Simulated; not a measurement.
Single-point calculation, with input and output: CaMoO$_{4}$ (part 1 of 2)

System: CaMoO$_{4}$ (I4₁/a, 12 atoms in the cell).
Method: DFT, dielectric-dependent PBE0 (fraction 1/eps_inf of PBE), plane waves, PAW, no spin polarisation.

The structure derives from an entry of the Crystallography Open Database. The geometry comes from this level: r2SCAN. Figures and captions count atoms from 1; the log counts them from 0 in places.

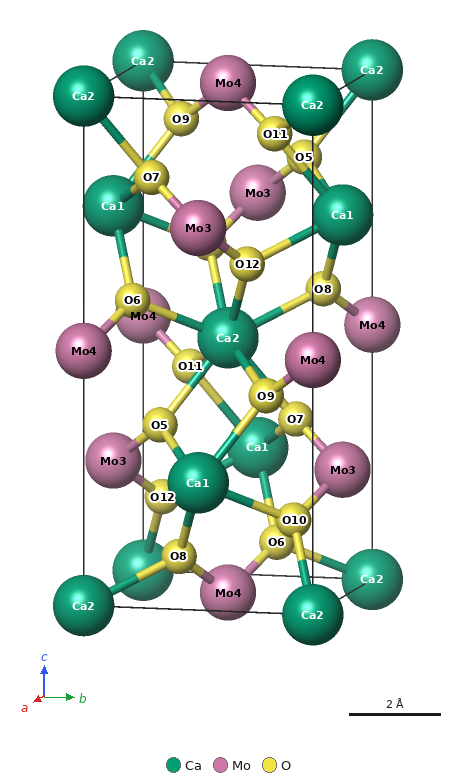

*The structure (ball-and-stick view of the cell 2 times as large as that of the calculation, set on its symmetry axes, seen slightly off an axis; atoms are numbered from 1 in the order of the input).*

Near neighbours in the crystal (not all of them lie inside the picture): Ca has 8 O at 2.44 to 2.47 Å; Mo has 4 O at 1.78 Å; O has 2 Ca at 2.44 to 2.47 Å and 1 Mo at 1.78 Å.

Input file:
```yaml
crystal:
  lattice:
    - [-2.6130132179, 2.6130132179, 5.6906318507]
    - [2.6130132179, -2.6130132179, 5.6906318507]
    - [2.6130132179, 2.6130132179, -5.6906318507]
  atoms:
    - { symbol: Ca, position: [0.75, 0.25, 0.5] }
    - { symbol: Ca, position: [0.0, 0.0, 0.0] }
    - { symbol: Mo, position: [0.25, 0.75, 0.5] }
    - { symbol: Mo, position: [0.5, 0.5, 0.0] }
    - { symbol: O, position: [0.5772708666, 0.985345435, 0.8930702718] }
    - { symbol: O, position: [0.735345435, 0.3422751632, 0.9080745684] }
    - { symbol: O, position: [0.0922751632, 0.6842005948, 0.1069297282] }
    - { symbol: O, position: [0.4342005948, 0.8272708666, 0.0919254316] }
    - { symbol: O, position: [0.1727291334, 0.264654565, 0.6069297282] }
    - { symbol: O, position: [0.014654565, 0.9077248368, 0.5919254316] }
    - { symbol: O, position: [0.6577248368, 0.5657994052, 0.3930702718] }
    - { symbol: O, position: [0.3157994052, 0.4227291334, 0.4080745684] }
  host: atoms
kpoints:
  mp_grid: { grid: [4, 4, 4] }
  band_path:
    path:
      - [0.0, 0.0, 0.0]
      - [0.0, 0.0, 0.5]
      - [0.25, 0.25, 0.25]
      - [0.0, 0.5, 0.0]
      - [0.5, 0.5, -0.5]
      - [0.3027111197, 0.6972888803, -0.3027111197]
      - [-0.3027111197, 0.3027111197, 0.3027111197]
      - [-0.1054222393, 0.1054222393, 0.5]
      - [0.5, 0.5, -0.1054222393]
    npoints: 1
hamiltonian:
  xc:
    exchange: pbe
    correlation: pbe
    exx: { coeff: inverse_dielectric }
scf:
  occupations: { method: fixed }
  n_extra_bands: 7
output:
  forces: true
  stress: true
  eigenvalues: true
  write_density: true
  write_potential: true
  elf: true
  volumetric_format: npy
```

Command:
```bash
dft run input.yaml --threads 8 --pin off --max-ram 20275MiB --backend cpu --events-out ev --progress --plain --runs-dir out
```

The program's output:
```
Warning: output.stress: scf.convergence.dr2_threshold = 1e-7 eV (the SCF's general default) is looser than the 1.2e-9 eV advised for a printed stress (1e-10 eV for each atom of the cell: 12). What an SCF threshold leaves in a stress goes as its square root, and in the free energy as the threshold itself, and one threshold admits the most on a small cell: of the crystals measured, under no hybrid functional and no lock of the moments, on runs that ended without the residual-converged pass, on stresses that held no estimate of that error, the worst erred by over 100 MPa in a component at 1e-7 eV an atom and by under 5 at 1e-10. Set scf.convergence.dr2_threshold to 1.2e-9 eV or tighter. The threshold is an SCF's pass mark: one that does not reach it within its budget of iterations ends unconverged, or closes short of it on a stop that the run arms, and scf.convergence.dr2_threshold's page says what that costs each kind of run
Warning: output.stress: scf.exx.energy_threshold = 1e-6 eV is looser than the 1.2e-7 eV advised for a stress under a hybrid functional (1e-8 eV for each atom of the cell: 12). Every SCF of the exchange loop can meet its threshold on dr2 while the loop round them stops early: no threshold on dr2 bounds what that leaves in the stress. Set scf.exx.energy_threshold to 1.2e-7 eV or tighter. The threshold is the loop's pass mark: a loop that does not reach it within its budget of cycles ends unconverged, and scf.exx.energy_threshold's page has the law
scf.n_extra_bands = 7 over 48 filled bands (N_el = 96.0): the run solves 55 bands
the fraction of exact exchange is that of a crystal of Ca2Mo2O8
Engine: dft, aarch64-unknown-linux-gnu
Pseudopotentials: kind: paw
Pseudopotential: Ca, paw, valence charge 10, recommended cutoff 420 eV (normal), Ca.paw
Pseudopotential: Mo, paw, valence charge 14, recommended cutoff 420 eV (normal), Mo.paw
Pseudopotential: O, paw, valence charge 6, recommended cutoff 420 eV (normal), O.paw
Functional definition: unnamed
  parameter a_1 = 0.25
  exchange = (1 - a_1)*pbe_x + a_1*exact_x
  correlation = pbe_c
  a weight of exact exchange comes from the crystal, and the text's number only plans the run
Solving k-mesh 4×4×4 for the fraction of exact exchange
ε∞ on k-mesh 4×4×4 of a primitive cell, without crystal.supercell, crystal.defects and total_charge: xx 3.9522, yy 3.9522, zz 3.9766; 3/Tr ε∞, of that cell with its empty space = 0.25250251572563664; solved inside the basis of its states, on 4×4×4 points, each entry to 0.0191, at a least direct gap of 3.435 eV
davidson cushion auto → on  (no smearing: the cushion is to keep the highest requested band from converging to the state above it; pin scf.eigensolver.cushion to override)
Crystal: 12 atoms, lattice volume = 155.419 Å³
Basis set: ecut = 420 eV, 3043 PW (Γ), exchange–correlation on 96×96×96 points (8 copies of the dense FFT grid, shifted against one another)
Bands: 55, of which v1, the nominal top of the filled ones, is band 48 counted from 1 (47 counted from 0)
Symmetry: 8 space group operations
Space group: I41/a (ITA 88), of the structure as read, at distance tolerance 5.4e-5 Å
k-points: 14 of 64
Non-local potential: Ca, projectors of the file, l = 0: 3, l = 1: 2, l = 2: 2
Non-local potential: Mo, projectors of the file, l = 0: 3, l = 1: 2, l = 2: 2, l = 3: 1
Non-local potential: O, projectors of the file, l = 0: 2, l = 1: 2, l = 2: 1
PAW form: soft (Blöchl's): semilocal exchange-correlation on the pseudo side does not see the compensation charge
PAW frozen core: Ca, regenerated for the run's functional, and the local potential with it (the file was generated under x = pbe(κ = 0.804, μ = 0.2195149727645171), c = pbe(β = 0.06672455060314922))
PAW frozen core: Mo, regenerated for the run's functional, and the local potential with it (the file was generated under x = pbe(κ = 0.804, μ = 0.2195149727645171), c = pbe(β = 0.06672455060314922))
PAW frozen core: O, regenerated for the run's functional, and the local potential with it (the file was generated under x = pbe(κ = 0.804, μ = 0.2195149727645171), c = pbe(β = 0.06672455060314922))
PAW one-centre angular grid: Ca, 110 points (default); XC on 64 Gauss nodes
PAW one-centre angular grid: Mo, 590 points (default); XC on 64 Gauss nodes
PAW one-centre angular grid: O, 110 points (default); XC on 64 Gauss nodes
Initial density: superposition of atomic densities (neutral atoms: chi_scale 0, normalization atom), corrected by the library's trained network
Initial wavefunctions: pseudopotential atomic-orbital guess
Functional: x = pbe(κ = 0.804, μ = 0.2195149727645171), c = pbe(β = 0.06672455060314922), warm-up for x = 0.7474974842743634 pbe(κ = 0.804, μ = 0.2195149727645171) + 0.25250251572563664 exact, c = pbe(β = 0.06672455060314922)
SCF iter   1: F=—  HF=-18096.058545 eV  |F-HF|=—  |Δ(HF+E_count)|=         —  Δρ=1.58e-3  dr2=1.84e-3  ethr=1.77e-3  ⟨swp⟩=8.2  Hψ=3952  notcnv=0
preconditioner: auto → none  [insulator: Δε(μ)=3.447 eV  Ē_g=12.517 eV  n_scr=36 (ndim 8)  ℏωp=26.0 eV  f_vac=0.041]
SCF iter   2: F=—  HF=-18096.063817 eV  |F-HF|=—  |Δ(HF+E_count)|=   5.27e-3  Δρ=1.44e-3  dr2=3.53e-3  ethr=1.92e-6  ⟨swp⟩=5.1  Hψ=3087  notcnv=0  defer=1
SCF iter   3: F=-18096.063555 eV  HF=-18096.063562 eV  |F-HF|=6.72e-6  |Δ(HF+E_count)|=   2.55e-4  Δρ=6.01e-4  dr2=4.66e-4  ethr=1.92e-6  ⟨swp⟩=3.4  Hψ=2103  notcnv=0  defer=1
SCF 1 stopped early in 3 iterations: F = -18096.063555 eV  dr2 = 4.66e-4
  greatest PAW one-centre occupation: 0.999 electrons in one spin orbital (limit 2), on the Mo atom at site 3 (counted from 0), in its partial waves of l = 0
Initial density: handed on by an earlier stage of this run
Initial wavefunctions: those handed on with the density
Functional: x = 0.7474974842743634 pbe(κ = 0.804, μ = 0.2195149727645171) + 0.25250251572563664 exact, c = pbe(β = 0.06672455060314922)
Frozen-core exchange: fock
SCF iter   1: F=—  HF=-18099.676724 eV  |F-HF|=—  |Δ(HF+E_count)|=         —  Δρ=1.84e-2  dr2=9.52e-1  ethr=4.85e-6  ⟨swp⟩=7.1  Hψ=4010  notcnv=0
preconditioner: auto → none  [insulator: Δε(μ)=6.115 eV  Ē_g=15.734 eV  n_scr=36 (ndim 8)  ℏωp=26.0 eV  f_vac=0.041]
SCF iter   2: F=—  HF=-18099.660511 eV  |F-HF|=—  |Δ(HF+E_count)|=   1.62e-2  Δρ=2.10e-2  dr2=1.00e0  ethr=4.85e-6  ⟨swp⟩=7.1  Hψ=3807  notcnv=0
SCF iter   3: F=—  HF=-18099.457297 eV  |F-HF|=—  |Δ(HF+E_count)|=   2.03e-1  Δρ=3.68e-3  dr2=2.07e-2  ethr=4.85e-6  ⟨swp⟩=6.0  Hψ=3255  notcnv=0
SCF iter   4: F=—  HF=-18099.521810 eV  |F-HF|=—  |Δ(HF+E_count)|=   6.45e-2  Δρ=2.53e-3  dr2=1.34e-2  ethr=4.85e-6  ⟨swp⟩=4.9  Hψ=2848  notcnv=0
iter 5 solved again at ethr=1.25e-7 eV; its pass at ethr=4.85e-6 eV (dr2=1.20e-4 eV) is discarded
SCF iter   5: F=—  HF=-18099.518535 eV  |F-HF|=—  |Δ(HF+E_count)|=   3.27e-3  Δρ=5.02e-4  dr2=2.70e-4  ethr=1.25e-7  ⟨swp⟩=3.2  Hψ=3981  notcnv=0
SCF iter   6: F=—  HF=-18099.520152 eV  |F-HF|=—  |Δ(HF+E_count)|=   1.62e-3  Δρ=3.25e-4  dr2=9.71e-5  ethr=1.25e-7  ⟨swp⟩=5.0  Hψ=2877  notcnv=0
SCF iter   7: F=-18099.520122 eV  HF=-18099.520123 eV  |F-HF|=9.72e-7  |Δ(HF+E_count)|=   2.93e-5  Δρ=5.28e-5  dr2=4.92e-6  ethr=9.75e-8  ⟨swp⟩=3.3  Hψ=1979  notcnv=0
SCF 2 stopped early in 7 iterations: F = -18099.520122 eV  dr2 = 4.92e-6
  Residual-converged pass: ⟨swp⟩=4.0  Hψ=2611  notcnv=0  max |occ|·‖R‖ = 6.4e-6 eV (tolerance 6.7e-6 eV)  dr2=4.80e-6  dr2_onsite=3.80e-7  max |Δocc| = 0.0e0
  greatest PAW one-centre occupation: 0.998 electrons in one spin orbital (limit 2), on the Mo atom at site 3 (counted from 0), in its partial waves of l = 0
hybrid outer 1: dexx = +8.016e-2 eV, tail = 1.66e-4 eV
Frozen-core exchange: fock
SCF iter   1: F=—  HF=-18099.520156 eV  |F-HF|=—  |Δ(HF+E_count)|=         —  Δρ=1.04e-4  dr2=1.66e-5  ethr=8.66e-7  ⟨swp⟩=4.4  Hψ=1881  notcnv=0
preconditioner: auto → none  [insulator: Δε(μ)=5.682 eV  Ē_g=15.439 eV  n_scr=36 (ndim 8)  ℏωp=26.0 eV  f_vac=0.044]
SCF iter   2: F=—  HF=-18099.520155 eV  |F-HF|=—  |Δ(HF+E_count)|=   1.04e-6  Δρ=3.60e-5  dr2=1.35e-6  ethr=1.48e-8  ⟨swp⟩=4.6  Hψ=2313  notcnv=0
SCF iter   3: F=—  HF=-18099.520159 eV  |F-HF|=—  |Δ(HF+E_count)|=   4.49e-6  Δρ=1.73e-5  dr2=3.25e-7  ethr=7.46e-10  ⟨swp⟩=5.8  Hψ=2781  notcnv=0  defer=3
SCF iter   4: F=—  HF=-18099.520159 eV  |F-HF|=—  |Δ(HF+E_count)|=   1.11e-7  Δρ=2.36e-6  dr2=4.26e-8  ethr=2.96e-10  ⟨swp⟩=3.6  Hψ=1993  notcnv=0
SCF iter   5: F=—  HF=-18099.520159 eV  |F-HF|=—  |Δ(HF+E_count)|=   2.95e-7  Δρ=4.21e-6  dr2=7.33e-9  ethr=5.96e-12  ⟨swp⟩=6.7  Hψ=3068  notcnv=0  defer=3
SCF iter   6: F=—  HF=-18099.520159 eV  |F-HF|=—  |Δ(HF+E_count)|=   2.90e-9  Δρ=4.02e-7  dr2=6.99e-9  ethr=5.96e-12  ⟨swp⟩=3.0  Hψ=1836  notcnv=0
SCF iter   7: F=-18099.520159 eV  HF=-18099.520159 eV  |F-HF|=7.31e-10  |Δ(HF+E_count)|=   3.12e-8  Δρ=1.53e-6  dr2=2.18e-9  ethr=2.68e-12 (applied; sched 1.00e-12)  ⟨swp⟩=7.0  Hψ=2776  notcnv=0
SCF 3 converged in 7 iterations: F = -18099.520159 eV  dr2 = 2.18e-9
  Residual-converged pass: ⟨swp⟩=2.0  Hψ=1339  notcnv=0  max |occ|·‖R‖ = 1.0e-6 eV (tolerance 1.1e-6 eV)  dr2=2.18e-9  dr2_onsite=1.24e-10  max |Δocc| = 0.0e0
hybrid outer 2: dexx = +7.542e-6 eV, tail = 8.27e-8 eV, Δε = 2.38e-3 eV (about 5.93e-5 eV left of the loop's levels), ΔF = 2.52e-2 eV/Å (tail 2.81e-3)
Frozen-core exchange: fock
SCF iter   1: F=—  HF=-18099.520160 eV  |F-HF|=—  |Δ(HF+E_count)|=         —  Δρ=4.51e-6  dr2=8.59e-9  ethr=4.31e-10  ⟨swp⟩=6.9  Hψ=2055  notcnv=0
preconditioner: auto → none  [insulator: Δε(μ)=5.681 eV  Ē_g=15.438 eV  n_scr=36 (ndim 8)  ℏωp=26.0 eV  f_vac=0.044]
SCF iter   2: F=—  HF=-18099.520160 eV  |F-HF|=—  |Δ(HF+E_count)|=   1.42e-9  Δρ=1.16e-6  dr2=1.99e-9  ethr=7.67e-12  ⟨swp⟩=4.1  Hψ=2266  notcnv=0
SCF iter   3: F=-18099.520160 eV  HF=-18099.520160 eV  |F-HF|=5.13e-10  |Δ(HF+E_count)|=   3.41e-9  Δρ=9.09e-7  dr2=6.27e-10  ethr=2.47e-12 (applied; sched 1.00e-12)  ⟨swp⟩=7.1  Hψ=2572  notcnv=0
SCF 4 converged in 3 iterations: F = -18099.520160 eV  dr2 = 6.27e-10
  Residual-converged pass: ⟨swp⟩=2.0  Hψ=1582  notcnv=0  max |occ|·‖R‖ = 8.1e-7 eV (tolerance 8.8e-7 eV)  dr2=6.29e-10  dr2_onsite=7.01e-11  max |Δocc| = 0.0e0
```

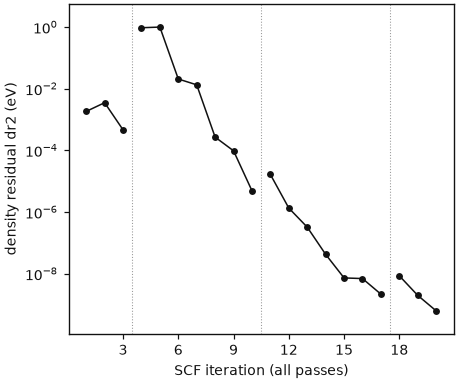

*Convergence of the self-consistent field: density residual dr2 against the SCF iteration. The run starts with a semilocal functional; after that each stretch between dotted lines is one SCF of the hybrid functional between two exact rebuilds of the exchange operator by the outer loop. Early passes are stopped at a loose threshold.*

The passes take 3, 7, 7 and 3 iterations.

```
hybrid outer 3: dexx = +5.637e-9 eV, tail = 1.48e-9 eV, Δε = 1.34e-4 eV (about 1.78e-5 eV left of the loop's levels), ΔF = 1.71e-4 eV/Å (tail 1.68e-4)
NSCF: frozen V_eff on 9 k-points
hybrid SCF converged: 3 outer / 17 inner (+3 warm-up), last move |dexx| = 5.64e-9 eV, tail = 1.48e-9 eV
Stability not checked: this state was not tested for a lower state beside it, because the functional holds exact exchange (a hybrid, or Hartree-Fock), whose exchange loop this test does not read (fock_operator; see scf.lower_state_search)
Free energy (F): -18099.520160 eV
Frozen-core exchange: fock
Harris-Foulkes:  -18099.520160 eV  (|F-HF|=5.13e-10)
Internal energy: -18099.520160 eV  (E = F + TS)
E sigma→0 (E₀):  -18099.520160 eV
Fermi energy:    5.518673 eV
--- Per-component energies (eV) ---
  E_band       = -979.802000
  E_kinetic    = 2838.900734
  E_local      = -6782.222753  (includes V_loc(G=0)·N_el)
  E_nonlocal   = 777.218178
  E_hartree    = 2335.469284
  E_xc         = -947.391524
  E_vxc        = -1193.844089  (∫ρ·V_xc dr)
  E_exx        = -338.077206  (= α·E_x^exact, valence–valence)
  E_paw        = -9329.524647  (= ΣΔE_a)
  E_vpaw       = -614.657289  (= ΣTr[D̂ρ^β])
  E_aug_tail   = 0.019649  (compensation charges beyond the density's cutoff)
  E_ewald      = -6652.541945
  E_core_change = -1.369931  (= ΣΔE_core)
  E_smearing   = -0.000000  (= −TS)
  E_closure    = -0.000000  (closes the sum)
  Σ components = -18099.520160   (vs F -18099.520160, Δ=0.00e0)
--- Forces (eV/Å), atoms counted from 1 ---
  atom   1  Ca    -0.00000000    -0.00000000     0.00000000
  atom   2  Ca     0.00000000    -0.00000000    -0.00000000
  atom   3  Mo     0.00000000     0.00000000    -0.00000000
  atom   4  Mo    -0.00000000     0.00000000     0.00000000
  atom   5  O     -0.31125250    -0.50229320    -0.38075811
  atom   6  O      0.50229320    -0.31125250    -0.38075811
  atom   7  O      0.31125250     0.50229320    -0.38075811
  atom   8  O     -0.50229320     0.31125250    -0.38075811
  atom   9  O      0.31125250     0.50229320     0.38075811
  atom  10  O     -0.50229320     0.31125250     0.38075811
  atom  11  O     -0.31125250    -0.50229320     0.38075811
  atom  12  O      0.50229320    -0.31125250     0.38075811
  max |Σ_I F_I| component: 2.22e-16 eV/Å
```

Timing: the run behind this (12 atoms in its input) took 2.4 min of wall time on 8 threads of Arm Neoverse V2, with a peak memory of 3.6 GiB. The machine was shared, and the program was a development build.
